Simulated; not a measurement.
# Bilayer T-TaS2: surface electronic structure, part 2 of 4

Wanted: the bands by layer, the work function or ionisation potential, and valence spectra of bilayer T-TaS2. The plain 1×1 cell leaves out the charge-density wave that the real sheet forms. Spin–orbit coupling is left out of the bands unless a step names it.

DFT, LDA, plane-wave PAW, default files, scalar-relativistic.

So far. Step 2 (The crystal that the slab is cut from): At this lattice the functional leaves a pressure of -5.3 GPa, which narrows the bands against the functional's own equilibrium. At the Fermi level the DOS is 3.25 states/eV a cell, and on the broadened curves Ta 5d holds 69 % of the total there.

## Step 3: Relaxing the atoms

System of this step: TaS2. The cell holds 6 atoms: 4 S and 2 Ta. Cell: a = 3.382 Å, b = 3.382 Å, c = 24.380 Å, α = 90.0°, β = 90.0°, γ = 120.0°. It derives from TaS2. How the cell was made: sheets cut from a layered crystal; 2 sheets. Regions: L1, 1 atom (1 S); L2, 1 atom (1 Ta); L3, 1 atom (1 S); rest, 3 atoms (2 S and 1 Ta). Vacuum lies along c.

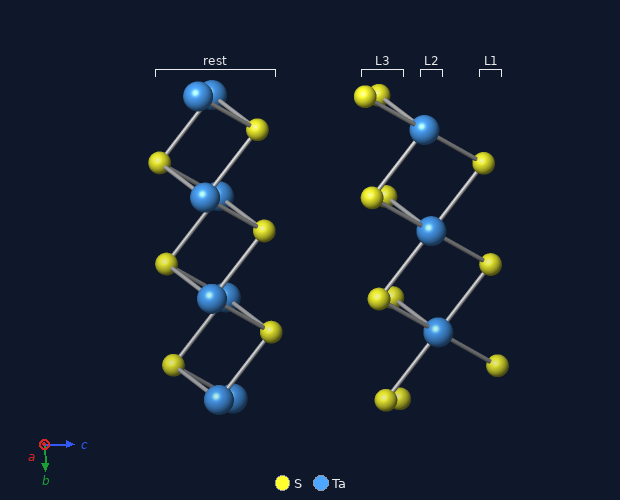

The cell of this step (sulfur yellow, tantalum blue). Bonds to atoms that aren't drawn are left out. 1×3×1 cells are drawn. Some periodic images of atoms are drawn too.

Levels and vacuum steps follow bond lengths, so the atoms are relaxed first. A dispersion term is on, which sets the spacing of the sheets. Its parameters are those fitted for PBE, a rough choice beside LDA, which binds strongly by itself.

Input file input.yaml:

```yaml
crystal:
  lattice:
    - [3.381812469, 0.0, 0.0]
    - [-1.690906234, 2.928735509, 0.0]
    - [0.0, 0.0, 24.3797108301]
  atoms:
    - { symbol: S, position: [0.333333333, 0.666666667, 0.692367147] }
    - { symbol: Ta, position: [0.666666667, 0.333333333, 0.630242032] }
    - { symbol: S, position: [0.0, 0.0, 0.56807223] }
    - { symbol: S, position: [0.666666667, 0.333333333, 0.43192777] }
    - { symbol: Ta, position: [0.0, 0.0, 0.369757968] }
    - { symbol: S, position: [0.333333333, 0.666666667, 0.307632853] }
kpoints:
  mp_grid: { grid: [12, 12, 1] }
scf:
  occupations: { method: fermi_dirac, width: 0.05 }
  n_extra_bands: 8
hamiltonian:
  xc: lda
  pseudopotentials: { kind: paw }
  dispersion: d3bj
output:
  forces: true
  write_potential: true
  volumetric_format: []
relax:
  f_tol: 0.03
  max_steps: 45
  cell: { fix: [c, alpha, beta] }
```

The run is started by

```sh
$ dft run input.yaml --threads 2 --pin off --max-ram 4096MiB --backend cpu --events-out ev --progress --plain --runs-dir out
```

Numbers of over 12 decimals in the logs are rounded to 6 here.

Log:

```text
Warning: the engine holds no damping parameters fitted to this dispersion correction and functional, so the run takes those fitted to pbe (hamiltonian.dispersion, under Limitations)
[...]
Crystal: 6 atoms, lattice volume = 241.467 Å³
Basis set: ecut = 420 eV, 4761 PW (Γ)
Bands: 33, of which v1, the nominal top of the filled ones, is band 25 counted from 1 (24 counted from 0)
Symmetry: 12 space group operations
[...]
k-points: 19 of 144
[...]
SCF iter   1: F=—  HF=-22851.640162 eV  |F-HF|=—  |Δ(HF+E_count)|=         —  Δρ=6.07e-3  dr2=1.99e-1  ethr=1.77e-3  ⟨swp⟩=8.4  Hψ=3260  notcnv=0  defer=5
[...]
SCF iter   7: F=-22851.607205 eV  HF=-22851.607205 eV  |F-HF|=5.53e-9  |Δ(HF+E_count)|=   1.26e-7  Δρ=1.70e-6  dr2=4.23e-9  ethr=2.00e-10  ⟨swp⟩=10.6  Hψ=4655  notcnv=0
SCF 1 converged in 7 iterations: F = -22851.607205 eV  dr2 = 4.23e-9
[...]
relax step   1: F+E_penalty+E_count = -22851.60720514 eV  Δ(F+E_penalty+E_count) = +0.000e0 eV  max|allowed force component| = 4.594e-1 eV/Å  Δτ_max = 0.0000 Å  P = -3.845 GPa  Ω = 241.467 Å³  fix = [c, alpha, beta]  reactions: c -2.677 GPa  (7 SCF iters, dr2 threshold 1.00e-7 eV, accepted)
Crystal: 6 atoms, lattice volume = 218.278 Å³
Basis set: ecut = 420 eV, 4341 PW (Γ)
[...]
iter 1 solved again at ethr=8.13e-4 eV; its pass at ethr=3.10e-3 eV (dr2=4.07e-1 eV) is discarded
[...]
SCF iter   6: F=-22851.895693 eV  HF=-22851.895692 eV  |F-HF|=2.09e-7  |Δ(HF+E_count)|=   1.05e-6  Δρ=1.46e-5  dr2=4.46e-7  ethr=1.20e-9  ⟨swp⟩=11.5  Hψ=5948  notcnv=0
SCF 2 converged in 6 iterations: F = -22851.895693 eV  dr2 = 4.46e-7
relax step   2: F+E_penalty+E_count = -22851.89569268 eV  Δ(F+E_penalty+E_count) = -2.885e-1 eV  max|allowed force component| = 1.656e-1 eV/Å  Δτ_max = 0.1589 Å  P = +0.473 GPa  Ω = 218.278 Å³  energy of the carried Pulay correction = +1.755e-3 eV  fix = [c, alpha, beta]  reactions: c -1.146 GPa  (6 SCF iters, dr2 threshold 6.00e-7 eV, accepted)
Crystal: 6 atoms, lattice volume = 222.655 Å³
Basis set: ecut = 420 eV, 4449 PW (Γ)
[...]
SCF iter   6: F=-22851.989698 eV  HF=-22851.989697 eV  |F-HF|=1.86e-7  |Δ(HF+E_count)|=   2.63e-6  Δρ=1.09e-5  dr2=2.11e-7  ethr=1.20e-9  ⟨swp⟩=12.8  Hψ=5557  notcnv=0
SCF 3 converged in 6 iterations: F = -22851.989698 eV  dr2 = 2.11e-7
relax step   3: F+E_penalty+E_count = -22851.98969768 eV  Δ(F+E_penalty+E_count) = -9.400e-2 eV  max|allowed force component| = 9.284e-2 eV/Å  Δτ_max = 0.1936 Å  P = -0.190 GPa  Ω = 222.655 Å³  energy of the carried Pulay correction = +1.410e-3 eV  fix = [c, alpha, beta]  reactions: c -0.740 GPa  (6 SCF iters, dr2 threshold 6.00e-7 eV, accepted)
[...]
relax step   4: F+E_penalty+E_count = -22851.98064505 eV  Δ(F+E_penalty+E_count) = +9.053e-3 eV  max|allowed force component| = 3.922e-1 eV/Å  Δτ_max = 0.0757 Å  P = +0.923 GPa  Ω = 224.360 Å³  energy of the carried Pulay correction = +1.277e-3 eV  fix = [c, alpha, beta]  (5 SCF iters, dr2 threshold 5.39e-7 eV, rejected (line search))
[...]
relax step   5: F+E_penalty+E_count = -22851.99519631 eV  Δ(F+E_penalty+E_count) = -5.499e-3 eV  max|allowed force component| = 2.293e-2 eV/Å  Δτ_max = 0.0369 Å  P = -0.056 GPa  Ω = 223.704 Å³  energy of the carried Pulay correction = +1.328e-3 eV  fix = [c, alpha, beta]  reactions: c -0.217 GPa  (8 SCF iters, accepted)
[...]
SCF iter   5: F=-22851.994178 eV  HF=-22851.994178 eV  |F-HF|=2.91e-11  |Δ(HF+E_count)|=  1.35e-10  Δρ=7.05e-8  dr2=1.85e-11  ethr=1.00e-12  ⟨swp⟩=10.7  Hψ=4136  notcnv=0
SCF 6 converged in 5 iterations: F = -22851.994178 eV  dr2 = 1.85e-11
relax step   6: F+E_penalty+E_count = -22851.99417790 eV  Δ(F+E_penalty+E_count) = +1.018e-3 eV  max|allowed force component| = 2.292e-2 eV/Å  Δτ_max = 0.0000 Å  P = -0.059 GPa  Ω = 223.704 Å³  fix = [c, alpha, beta]  reactions: c -0.218 GPa  stress off target by 2.01e-2 GPa on what of the cell is left free  SCF on the basis re-selected at this cell (its energy is not comparable with the rows above)  (5 SCF iters)
basis re-selected at this cell: Δ(F+E_penalty+E_count) = +1.018e-3 eV, ΔP = -0.004 GPa vs the last step (what re-selecting the basis moved, of the pressure what is left beyond the Pulay correction that the steps carried, after the strain that the cell walked since its last selection, with what the two solves' SCF thresholds leave and, on support functions, any second-order correction that the steps lacked; it is no m [...]
WARN: The output density's exchange-correlation potential varies sharply where the density is thin. Do not read a vacuum level from v_tot or v_xc, or from such a field of the output density. On a cell that repeats whose density bears no net charge and no dipole along the vacuum's axis use v_es (v_loc + v_h of the components); under efield.dipole_correction with no amplitude use v_es + v_field, which holds any externa [...]
SCF converged after 5 iterations
Free energy (F): -22851.994178 eV
[...]
Internal energy: -22851.972367 eV  (E = F + TS)
E sigma→0 (E₀):  -22851.983272 eV
Entropy (-TS):   -0.021811 eV (-3.635 meV/atom)
Fermi energy:    2.607207 eV
[...]
--- Forces (eV/Å), atoms counted from 1 ---
  atom   1  S     -0.00000000    -0.00000000    -0.02146448
  atom   2  Ta     0.00000000     0.00000000    -0.02292093
  atom   3  S      0.00000000     0.00000000     0.01202475
  atom   4  S     -0.00000000    -0.00000000    -0.01202475
  atom   5  Ta    -0.00000000    -0.00000000     0.02292093
  atom   6  S      0.00000000     0.00000000     0.02146448
  max |Σ_I F_I| component: 6.94e-18 eV/Å
--- Stress (GPa, compression-positive) ---
        0.020126       0.000000      -0.000000
       -0.000000       0.020126      -0.000000
       -0.000000      -0.000000      -0.218057
  P = ⅓ Tr σ = -0.0593 GPa (-0.593 kbar)
--- Band table (eV; the first three rows and the last of 19) ---
  k-point 0: bands = [... 21 lower, 2.1612, 2.3076, 2.3076, 2.7039, 2.8668, 2.8668, 2.8935, 2.8935, ... 4 higher]
  k-point 1: bands = [... 21 lower, 1.3780, 1.6600, 1.7949, 2.6909, 2.9443, 3.3063, 3.3620, 3.4536, ... 4 higher]
  k-point 2: bands = [... 21 lower, 1.0343, 1.0819, 1.2220, 2.4132, 2.6411, 3.7093, 3.9835, 4.1118, ... 4 higher]
  k-point 18: bands = [... 21 lower, -0.9375, -0.4210, -0.4210, 3.9447, 4.2836, 4.2836, 4.4636, 4.4636, ... 4 higher]
--- Relaxed structure (5 steps of the walk, 4 accepted, 1 SCFs on fresh bases) ---
  F+E_penalty+E_count = -22851.99417790 eV   max|allowed force component| = 2.292e-2 eV/Å   (the final SCF, on the basis selected at the relaxed cell)
  cell:  # Å, volume = 223.7043 Å³
    - [3.255049, -2.7785444095300027e-10, 0]
    - [-1.627525, 2.818955, 0]
    - [0, 0, 24.3797108301]
  atoms:
    - { symbol: S, position: [0.333333, 0.666667, 0.680459] }
    - { symbol: Ta, position: [0.666667, 0.333333, 0.617030] }
    - { symbol: S, position: [-6.568213425351936e-18, -6.568213424704529e-18, 0.553858] }
    - { symbol: S, position: [0.666667, 0.333333, 0.446142] }
    - { symbol: Ta, position: [6.105246046086376e-18, 6.105246045484604e-18, 0.382970] }
    - { symbol: S, position: [0.333333, 0.666667, 0.319541] }
```

It took 26 s on 2 threads of Intel Xeon Platinum 8259CL at 2.50GHz (Skylake/Cascade Lake), shared host; peak memory 0.59 GiB; 51 s of CPU time.

Relaxation path:

| step | energy less that of the first step (eV) | largest force component (eV/Å) | pressure (GPa) | volume (Å³) |
| --- | --- | --- | --- | --- |
| 1 | 0.0000 | 0.4594 | -3.84 | 241.47 |
| 2 | -0.2885 | 0.1656 | 0.47 | 218.28 |
| 3 | -0.3825 | 0.0928 | -0.19 | 222.65 |
| 4 | -0.3734 | 0.3922 | 0.92 | 224.36 |
| 5 | -0.3880 | 0.0229 | -0.06 | 223.70 |
| 6* | -0.3870 | 0.0229 | -0.06 | 223.70 |

Relaxation steps marked * repeat the geometry before them on a plane-wave basis chosen anew for their cell, so energy and pressure can jump there. Relaxation step 4 was tried and not accepted.

Forces are held to the 12 operations that the run works with; a distortion that breaks them can't arise in this run.

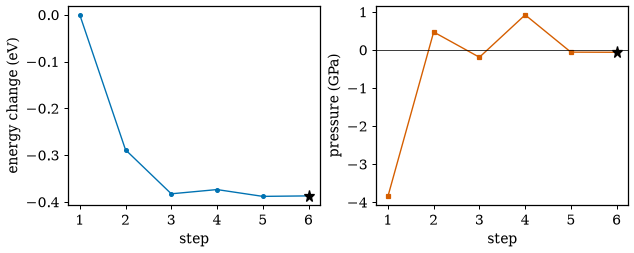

Energy and pressure along the relaxation. Stars mark steps on a basis chosen anew.

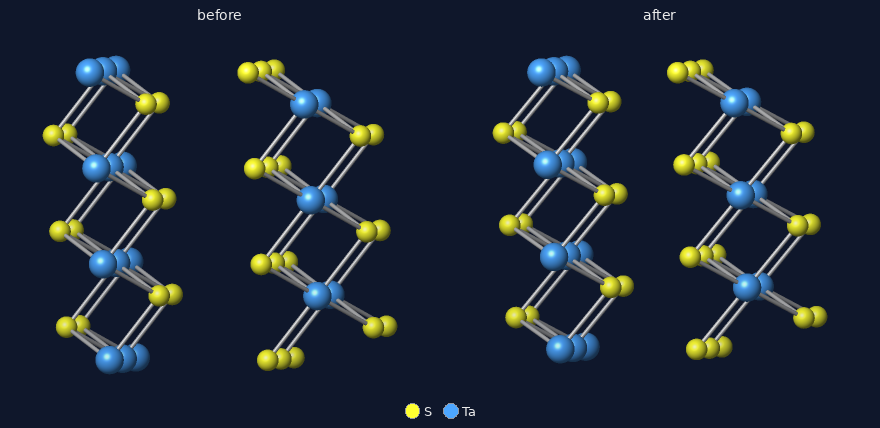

Before and after, at one scale. Bonds to atoms that aren't drawn are left out.

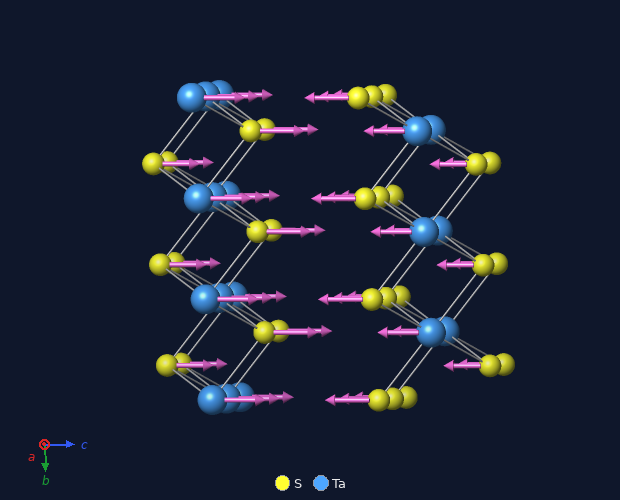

Displacements in the relaxation, exaggerated, measured against the changing cell; the longest in the cell stands for 0.35 Å. Bonds to atoms that aren't drawn are left out. 2×3×1 cells are drawn. Some periodic images of atoms are drawn too.

| cell as run | before | after | change |
| --- | --- | --- | --- |
| a (Å) | 3.382 | 3.255 | -3.7 % |
| b (Å) | 3.382 | 3.255 | -3.7 % |

The atoms that moved most (Å, along periodic axes as changes of fractional coordinates times the final cell, across vacuum about the mean position):

| atom | dx | dy | dz | length |
| --- | --- | --- | --- | --- |
| S4 | 0.000 | 0.000 | 0.347 | 0.347 |
| S3 | 0.000 | 0.000 | -0.347 | 0.347 |
| Ta5 | 0.000 | 0.000 | 0.322 | 0.322 |
| Ta2 | 0.000 | 0.000 | -0.322 | 0.322 |
| S1 | 0.000 | 0.000 | -0.290 | 0.290 |
| S6 | 0.000 | 0.000 | 0.290 | 0.290 |

The relaxed structure:

```cif
data_structure
_symmetry_space_group_name_H-M 'P 1'
_symmetry_Int_Tables_number 1
_cell_length_a 3.2550
_cell_length_b 3.2550
_cell_length_c 24.3797
_cell_angle_alpha 90.000
_cell_angle_beta 90.000
_cell_angle_gamma 120.000
_cell_volume 223.70
loop_
_atom_site_label
_atom_site_type_symbol
_atom_site_fract_x
_atom_site_fract_y
_atom_site_fract_z
_atom_site_occupancy
S1 S 0.33333 0.66667 0.68046 1
Ta2 Ta 0.66667 0.33333 0.61703 1
S3 S 0.00000 0.00000 0.55386 1
S4 S 0.66667 0.33333 0.44614 1
Ta5 Ta 0.00000 0.00000 0.38297 1
S6 S 0.33333 0.66667 0.31954 1
```

Numbers from this step:

```
free energy               : -22851.9942 eV
energy at zero smearing   : -22851.9833 eV
smearing term TS          : 0.02181 eV
Fermi energy              : 2.607 eV
pressure                  : -0.05927 GPa
work function, upper face : 5.362 eV
work function, lower face : 5.362 eV
```

The relaxation ends with a largest force component of 0.023 eV/Å.

(Continued in part 3 of 4.)

[Logs are printed without paths, hosts, clocks, repeated set-up lines and the standing remarks that a program may print on its own settings, such as how far it seeks lower states.]

[Hosts, paths, dates, database ids (printed as entryN), source tags and the programs' standing remarks are cut or masked in the printed files.]

[Maps of the electrostatic potential energy from the program leave out the sawtooth potential of an applied field or a dipole correction, so their vacuum need not be flat; work functions include it.]
